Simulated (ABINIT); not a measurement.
# SnS2 (Berndtite-2T): G0W0 in ABINIT against the screening cutoff in the self-energy

Wanted: the cheapest screening cutoff in the self-energy that holds the gap of SnS2 (Berndtite-2T).

Calculated with ABINIT 10.8.3; PBE and many-body steps on it, plane waves.

The database entry behind the starting cell differs from later determinations by our own check (c about 0.5 % short), so it need not match the best structure at ambient conditions.

### Step 1. The structure

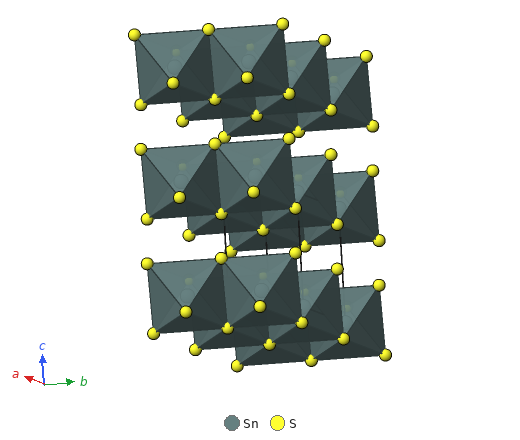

The cell as given, from a free direction (tin teal, sulfur yellow). 2×1×2 cells are drawn. Some periodic images of atoms are drawn too.

The cell and positions come from the Crystallography Open Database and are kept as given unless a step says otherwise.

### Step 2. Screening, 3×3×2 mesh, 445 bands, screening to 272.1 eV

This step: ABINIT 10.8.3; RPA screening on PBE, plane waves, norm-conserving pseudopotentials.

The RPA dielectric matrix is built and inverted for each q.

The input, run.abi:

```
acell 3*1.0 Angstrom
rprim 
  3.639000000016 -0.000000000004 0.000000000000
  -1.819500000005 3.151466444388 0.000000000000
  0.000000000000 0.000000000000 5.868000000000
ntypat 2
znucl 50 16
natom 3
typat 1 2 2
xred 
  0.000000000000 0.000000000000 0.000000000000
  0.333333333333 0.666666666667 0.250000000000
  0.666666666667 0.333333333333 0.750000000000
pp_dirpath "pseudos"
pseudos "Sn.upf, S.upf"
ecut 32
ngkpt 3 3 2
nshiftk 1
shiftk 0 0 0
kptopt 1
chksymbreak 0
istwfk *1
occopt 1
irdwfk 1
optdriver 3
nband 445
ecuteps 10
inclvkb 2
awtr 1
symchi 1
indata_prefix "in"
outdata_prefix "out"
tmpdata_prefix "tmp"
```

Launch:

```
$ OMP_NUM_THREADS=1 mpirun -n 8 abinit run.abi > log
```

What it wrote:

```text
.Version 10.8.3 of ABINIT. v10.8.2 released Aug 2026.

 Symmetries : space group P-3 m 1 (#164); Bravais hP (primitive hexag.)
[... echo of the input left out ...]
== DATASET  1 ==================================================================
-   mpi_nproc: 8, omp_nthreads: 1 (-1 if OMP is not activated)

--- !DatasetInfo
iteration_state: {dtset: 1, }
dimensions: {natom: 3, nkpt: 6, mband: 445, nsppol: 1, nspinor: 1, nspden: 1, mpw: 3959, }
cutoff_energies: {ecut:  32.0, pawecutdg:  -1.0, }
electrons: {nelect:   2.60000000E+01, charge:   0.00000000E+00, occopt:   1.00000000E+00, tsmear:   1.00000000E-02, }

 SCREENING: Calculation of the susceptibility and dielectric matrices

 Based on a program developped by R.W. Godby, V. Olevano, G. Onida, and L. Reining.
 Incorporated in ABINIT by V. Olevano, G.-M. Rignanese, and M. Torrent.
.Using double precision arithmetic ; gwpc =  8

[... cell and pseudopotentials left out ...]
--------------------------------------------------------------------------------

 ==== K-mesh for the wavefunctions ====
 Number of points in the irreducible wedge :     6
[... list of points left out ...]
 Together with 12 symmetry operations and time-reversal symmetry
 yields    18 points in the full Brillouin Zone.

 ==== Q-mesh for the screening function ====
 Number of points in the irreducible wedge :     6
[... list of points left out ...]
 Together with 12 symmetry operations and time-reversal symmetry
 yields    18 points in the full Brillouin Zone.

 setmesh: FFT mesh size selected  =    24x   24x   45
          total number of points  =        25920

 vcoul_init : cutoff-mode = AUXILIARY_FUNCTION
 q-points for optical limit:   1
     1)      0.000010    0.000020    0.000030

- screening: taking advantage of time-reversal symmetry
- Maximum band index for partially occupied states nbvw = 13
- Remaining bands to be divided among processors   nbcw = 432
- Number of bands treated by each node ~54

 Number of electrons calculated from density =   26.0000; Expected =   26.0000
 average of density, n =  0.057252
 r_s =    1.6096
 omega_plasma =   23.0808 [eV]

 calculating chi0 at frequencies [eV] :
  1    0.000000E+00    0.000000E+00
  2    0.000000E+00    2.308084E+01

--------------------------------------------------------------------------------
  q-point number  1        q = ( 0.000000, 0.000000, 0.000000) [r.l.u.]
--------------------------------------------------------------------------------
[... chi0 elements left out ...]
 For q-point:  0.000010 0.000020 0.000030
  dielectric constant =  11.0042
  dielectric constant without local fields =  12.8167

  Average fulfillment of the sum rule on Im[epsilon] for q-point    1 :    125.77  [%]
[... wings left out ...]
  q-point number  2        q = ( 0.333333, 0.000000, 0.000000) [r.l.u.]
--------------------------------------------------------------------------------
[... chi0 elements left out ...]
  Average fulfillment of the sum rule on Im[epsilon] for q-point    2 :    132.15  [%]

 [... 4 further q-points ...]
```

Run time: 2.1 min. Hardware: 8 MPI ranks of Intel Xeon Platinum 8488C (Sapphire Rapids), shared host; peak memory 2.3 GiB.

Numbers from this step:

```yaml
eps_infinity_with_local_fields_on_this_mesh_along_the_program_s_q_direction: 11.00
the_same_without_local_fields: 12.82
plasma_frequency: 23.08 eV
plane_waves_in_the_screening_matrix: 687
```

Local fields lower ε∞ by 14 %. On a Γ-centred mesh this coarse the value itself is usually too large, while a short band sum pulls it down.

### Step 3. 1 Ha

This step: G0W0 on PBE, plane waves, norm-conserving pseudopotentials.

Changes to run.abi since step 2:

```diff
@@ -24,8 +24,17 @@
 irdwfk 1
-optdriver 3
+optdriver 4
 nband 445
-ecuteps 10
-inclvkb 2
-awtr 1
-symchi 1
+gwcalctyp 0
+ecutsigx 32
+symsigma 1
+nkptgw 2
+kptgw 
+  0.0000000000 0.0000000000 0.0000000000
+  0.3333333333 0.0000000000 0.5000000000
+bdgw 
+  11 15
+  12 15
+ecuteps 1
+irdscr 1
+ppmodel 1
 indata_prefix "in"
```

What it wrote:

```text
.Version 10.8.3 of ABINIT. v10.8.2 released Aug 2026.

 Symmetries : space group P-3 m 1 (#164); Bravais hP (primitive hexag.)
[... echo of the input left out ...]
== DATASET  1 ==================================================================
-   mpi_nproc: 8, omp_nthreads: 1 (-1 if OMP is not activated)

--- !DatasetInfo
iteration_state: {dtset: 1, }
dimensions: {natom: 3, nkpt: 6, mband: 445, nsppol: 1, nspinor: 1, nspden: 1, mpw: 3959, }
cutoff_energies: {ecut:  32.0, pawecutdg:  -1.0, }
electrons: {nelect:   2.60000000E+01, charge:   0.00000000E+00, occopt:   1.00000000E+00, tsmear:   1.00000000E-02, }

 SIGMA: Calculation of the GW corrections

 Based on a program developped by R.W. Godby, V. Olevano, G. Onida, and L. Reining.
 Incorporated in ABINIT by V. Olevano, G.-M. Rignanese, and M. Torrent.
.Using double precision arithmetic ; gwpc =  8

[... cell and pseudopotentials left out ...]
--------------------------------------------------------------------------------

 ==== K-mesh for the wavefunctions ====
 Number of points in the irreducible wedge :     6
[... list of points left out ...]
 Together with 12 symmetry operations and time-reversal symmetry
 yields    18 points in the full Brillouin Zone.

 ==== Q-mesh for screening function ====
 Number of points in the irreducible wedge :     6
[... list of points left out ...]
 Together with 12 symmetry operations and time-reversal symmetry
 yields    18 points in the full Brillouin Zone.

 vcoul_init : cutoff-mode = AUXILIARY_FUNCTION
 q-points for optical limit:   1
     1)      0.000010    0.000020    0.000030
 setmesh: FFT mesh size selected  =    32x   32x   60
          total number of points  =        61440

 Number of electrons calculated from density =   26.0000; Expected =   26.0000
 average of density, n =  0.057252
 r_s =    1.6096
 omega_plasma =   23.0808 [eV]

 === KS Band Gaps ===
  >>>> For spin  1
   Minimum direct gap =   1.9522 [eV], located at k-point      :   0.0000  0.0000  0.0000
   Fundamental gap    =   1.8905 [eV], Top of valence bands at :   0.0000  0.0000  0.0000
                                       Bottom of conduction at :   0.3333  0.0000  0.5000
 SIGMA fundamental parameters:
 PLASMON POLE MODEL  1
 number of plane-waves for SigmaX                 3959
 number of plane-waves for SigmaC and W             23
 number of plane-waves for wavefunctions          3959
 number of bands                                   445
 number of independent spin polarizations            1
 number of spinorial components                      1
 number of k-points in IBZ                           6
 number of q-points in IBZ                           6
 number of symmetry operations                      12
 number of k-points in BZ                           18
 number of q-points in BZ                           18
 number of frequencies for dSigma/dE                 9
 frequency step for dSigma/dE [eV]                0.25
 number of omega for Sigma on real axis              0
 max omega for Sigma on real axis  [eV]           0.00
 zcut for avoiding poles [eV]                     0.10

 EPSILON^-1 parameters (SCR file):
 dimension of the eps^-1 matrix on file            687
 dimension of the eps^-1 matrix used                23
 number of plane-waves for wavefunctions          3959
 number of bands                                   445
 number of q-points in IBZ                           6
 number of frequencies                               2
 number of real frequencies                          1
 number of imag frequencies                          1

 matrix elements of self-energy operator (all in [eV])

 Perturbative Calculation

--- !SelfEnergy_ee
iteration_state: {dtset: 1, }
kpoint     : [   0.000,    0.000,    0.000, ]
spin       : 1
KS_gap     :    1.952
QP_gap     :    2.607
Delta_QP_KS:    0.655
data: !SigmaeeData |
     Band     E0 <VxcDFT>   SigX SigC(E0)      Z dSigC/dE  Sig(E)    E-E0       E
       11   3.379 -13.527 -16.006   2.612   0.798  -0.253 -13.420   0.106   3.485
       12   3.379 -13.527 -16.006   2.612   0.798  -0.253 -13.420   0.106   3.485
       13   3.772 -13.459 -16.122   2.612   0.798  -0.253 -13.500  -0.041   3.731
       14   5.724 -12.661  -8.638  -3.271   0.817  -0.225 -12.047   0.614   6.338
       15   7.427 -10.579  -6.322  -3.830   0.820  -0.220 -10.229   0.349   7.777

--- !SelfEnergy_ee
iteration_state: {dtset: 1, }
kpoint     : [   0.333,    0.000,    0.500, ]
spin       : 1
KS_gap     :    2.437
QP_gap     :    3.025
Delta_QP_KS:    0.587
data: !SigmaeeData |
     Band     E0 <VxcDFT>   SigX SigC(E0)      Z dSigC/dE  Sig(E)    E-E0       E
       12   2.696 -12.612 -15.447   2.674   0.795  -0.258 -12.740  -0.128   2.569
       13   3.225 -13.259 -15.819   2.605   0.797  -0.254 -13.223   0.036   3.261
       14   5.663 -12.432  -8.731  -2.935   0.814  -0.229 -11.809   0.623   6.286
       15   8.753 -10.737  -6.262  -3.878   0.815  -0.227 -10.251   0.486   9.239

== END DATASET(S) ==============================================================
================================================================================

 -outvars: echo values of variables after computation  --------
           etotal      0.0000000000E+00
            nband         445
             nkpt           6
          spgroup         164
 [... the other variables as echoed above ...]

 Calculation completed.
```

Wall time 6.1 s (8 MPI ranks); peak memory 0.44 GiB; 46 s of CPU time.

Numbers from this step:

* G0W0 gap on the points computed: 2.555 eV
* starting gap on the mesh: 1.890 eV
* k of the valence top: 0, 0, 0
* k of the conduction bottom: 0.3333, 0, 0.5
* Z at the valence top: 0.798
* Z at the conduction bottom: 0.814
* least direct G0W0 gap on the computed points: 2.607 eV

### Step 4. 2 Ha

Changes to run.abi since step 3:

```diff
@@ -36,3 +36,3 @@
   12 15
-ecuteps 1
+ecuteps 2
 irdscr 1
```

What it wrote:

```text
.Version 10.8.3 of ABINIT. v10.8.2 released Aug 2026.

 Symmetries : space group P-3 m 1 (#164); Bravais hP (primitive hexag.)
[... echo of the input left out ...]
== DATASET  1 ==================================================================
-   mpi_nproc: 8, omp_nthreads: 1 (-1 if OMP is not activated)

--- !DatasetInfo
iteration_state: {dtset: 1, }
dimensions: {natom: 3, nkpt: 6, mband: 445, nsppol: 1, nspinor: 1, nspden: 1, mpw: 3959, }
cutoff_energies: {ecut:  32.0, pawecutdg:  -1.0, }
electrons: {nelect:   2.60000000E+01, charge:   0.00000000E+00, occopt:   1.00000000E+00, tsmear:   1.00000000E-02, }

 SIGMA: Calculation of the GW corrections

 Based on a program developped by R.W. Godby, V. Olevano, G. Onida, and L. Reining.
 Incorporated in ABINIT by V. Olevano, G.-M. Rignanese, and M. Torrent.
.Using double precision arithmetic ; gwpc =  8

[... cell and pseudopotentials left out ...]
--------------------------------------------------------------------------------

 ==== K-mesh for the wavefunctions ====
 Number of points in the irreducible wedge :     6
[... list of points left out ...]
 Together with 12 symmetry operations and time-reversal symmetry
 yields    18 points in the full Brillouin Zone.

 ==== Q-mesh for screening function ====
 Number of points in the irreducible wedge :     6
[... list of points left out ...]
 Together with 12 symmetry operations and time-reversal symmetry
 yields    18 points in the full Brillouin Zone.

 vcoul_init : cutoff-mode = AUXILIARY_FUNCTION
 q-points for optical limit:   1
     1)      0.000010    0.000020    0.000030
 setmesh: FFT mesh size selected  =    32x   32x   60
          total number of points  =        61440

 Number of electrons calculated from density =   26.0000; Expected =   26.0000
[...]
number of omega for Sigma on real axis              0
 max omega for Sigma on real axis  [eV]           0.00
 zcut for avoiding poles [eV]                     0.10

 EPSILON^-1 parameters (SCR file):
 dimension of the eps^-1 matrix on file            687
 dimension of the eps^-1 matrix used                55
 number of plane-waves for wavefunctions          3959
 number of bands                                   445
 number of q-points in IBZ                           6
 number of frequencies                               2
 number of real frequencies                          1
 number of imag frequencies                          1

 matrix elements of self-energy operator (all in [eV])

 Perturbative Calculation

--- !SelfEnergy_ee
iteration_state: {dtset: 1, }
kpoint     : [   0.000,    0.000,    0.000, ]
spin       : 1
KS_gap     :    1.952
QP_gap     :    2.578
Delta_QP_KS:    0.626
data: !SigmaeeData |
     Band     E0 <VxcDFT>   SigX SigC(E0)      Z dSigC/dE  Sig(E)    E-E0       E
       11   3.379 -13.527 -16.006   2.386   0.782  -0.279 -13.599  -0.072   3.306
       12   3.379 -13.527 -16.006   2.386   0.782  -0.279 -13.599  -0.072   3.306
       13   3.772 -13.459 -16.122   2.384   0.783  -0.276 -13.678  -0.219   3.553
[...]
--- !SelfEnergy_ee
iteration_state: {dtset: 1, }
kpoint     : [   0.333,    0.000,    0.500, ]
spin       : 1
KS_gap     :    2.437
QP_gap     :    2.979
Delta_QP_KS:    0.541
data: !SigmaeeData |
     Band     E0 <VxcDFT>   SigX SigC(E0)      Z dSigC/dE  Sig(E)    E-E0       E
[...]
14   5.663 -12.432  -8.731  -3.189   0.802  -0.247 -12.022   0.410   6.073
       15   8.753 -10.737  -6.262  -4.112   0.806  -0.240 -10.445   0.292   9.045

== END DATASET(S) ==============================================================
================================================================================

 -outvars: echo values of variables after computation  --------
           etotal      0.0000000000E+00
            nband         445
             nkpt           6
          spgroup         164
 [... the other variables as echoed above ...]

 Calculation completed.
```

It took 6.4 s on 8 MPI ranks; peak memory 1.3 GiB.

This step gave:

| Property | Result |
| --- | --- |
| G0W0 gap on the points computed | 2.520 eV |
| starting gap on the mesh | 1.890 eV |
| k of the valence top | 0, 0, 0 |
| k of the conduction bottom | 0.3333, 0, 0.5 |
| Z at the valence top | 0.783 |
| Z at the conduction bottom | 0.802 |
| least direct G0W0 gap on the computed points | 2.578 eV |

### Step 5. 3.5 Ha

The self-energy is evaluated for the states that the input lists, and the levels follow from it, in one-shot runs by the linearised quasiparticle equation.

Changes to run.abi since step 4:

```diff
@@ -36,3 +36,3 @@
   12 15
-ecuteps 2
+ecuteps 3.5
 irdscr 1
```

What it wrote:

```text
.Version 10.8.3 of ABINIT. v10.8.2 released Aug 2026.

 Symmetries : space group P-3 m 1 (#164); Bravais hP (primitive hexag.)
[... echo of the input left out ...]
== DATASET  1 ==================================================================
-   mpi_nproc: 8, omp_nthreads: 1 (-1 if OMP is not activated)

--- !DatasetInfo
iteration_state: {dtset: 1, }
dimensions: {natom: 3, nkpt: 6, mband: 445, nsppol: 1, nspinor: 1, nspden: 1, mpw: 3959, }
cutoff_energies: {ecut:  32.0, pawecutdg:  -1.0, }
[...]
Band     E0 <VxcDFT>   SigX SigC(E0)      Z dSigC/dE  Sig(E)    E-E0       E
[...]
14   5.663 -12.432  -8.731  -3.476   0.794  -0.260 -12.254   0.178   5.841
       15   8.753 -10.737  -6.262  -4.293   0.800  -0.250 -10.592   0.145   8.898

== END DATASET(S) ==============================================================
================================================================================

 -outvars: echo values of variables after computation  --------
           etotal      0.0000000000E+00
            nband         445
             nkpt           6
          spgroup         164
 [... the other variables as echoed above ...]

 Calculation completed.
```

Run time: 11 s. Hardware: 8 MPI ranks; peak memory 1.5 GiB; 88 s of CPU time.

Numbers from this step:

- G0W0 gap on the points computed: 2.564 eV
- starting gap on the mesh: 1.890 eV
- k of the valence top: 0, 0, 0
- k of the conduction bottom: 0.3333, 0, 0.5
- least direct G0W0 gap on the computed points: 2.672 eV

The gap on the mesh goes from 1.89 eV to 2.56 eV, a correction of +0.67 eV.

### Step 6. 5 Ha

Changes to run.abi since step 5:

```diff
@@ -36,3 +36,3 @@
   12 15
-ecuteps 3.5
+ecuteps 5
 irdscr 1
```

What it wrote:

```text
.Version 10.8.3 of ABINIT. v10.8.2 released Aug 2026.

 Symmetries : space group P-3 m 1 (#164); Bravais hP (primitive hexag.)
[... echo of the input left out ...]
== DATASET  1 ==================================================================
-   mpi_nproc: 8, omp_nthreads: 1 (-1 if OMP is not activated)

--- !DatasetInfo
iteration_state: {dtset: 1, }
dimensions: {natom: 3, nkpt: 6, mband: 445, nsppol: 1, nspinor: 1, nspden: 1, mpw: 3959, }
cutoff_energies: {ecut:  32.0, pawecutdg:  -1.0, }
[...]
Band     E0 <VxcDFT>   SigX SigC(E0)      Z dSigC/dE  Sig(E)    E-E0       E
[...]
14   5.663 -12.432  -8.731  -3.588   0.792  -0.263 -12.343   0.089   5.752
       15   8.753 -10.737  -6.262  -4.377   0.799  -0.252 -10.659   0.078   8.831

== END DATASET(S) ==============================================================
================================================================================

 -outvars: echo values of variables after computation  --------
           etotal      0.0000000000E+00
            nband         445
             nkpt           6
          spgroup         164
 [... the other variables as echoed above ...]

 Calculation completed.
```

Elapsed: 22 s, on 8 MPI ranks; peak memory 1.9 GiB; 2.9 min of CPU time.

This step gave:

```
G0W0 gap on the points computed              : 2.626 eV
starting gap on the mesh                     : 1.890 eV
k of the valence top                         : 0, 0, 0
k of the conduction bottom                   : 0.3333, 0, 0.5
least direct G0W0 gap on the computed points : 2.716 eV
```

Against the run before, the gap moves by +0.062 eV.

(Part 1 of 2 ends here.)

[Paths, hosts, dates, memory and timing lines, banners, echoed tables and standing remarks are left out of the program output.]

[Logs are printed without paths, hosts, clocks, repeated set-up lines and the standing remarks that a program may print on its own settings, such as how far it seeks lower states.]

[Runs of the session that timed out or met a known fault of the program may be left out.]

[Hosts, paths, dates, database ids (printed as entryN), source tags and the programs' standing remarks are cut or masked in the printed files.]

[G0W0 gaps are taken among the corrected bands and points alone; a level outside them can change the order at an edge.]

[Where the unnamed code stands beside ABINIT at settings called matched, ABINIT's density can come from a denser mesh and the files from another edition; pairs whose starting gaps differed by over 0.03 eV were left out, so agreement reads better than it is.]
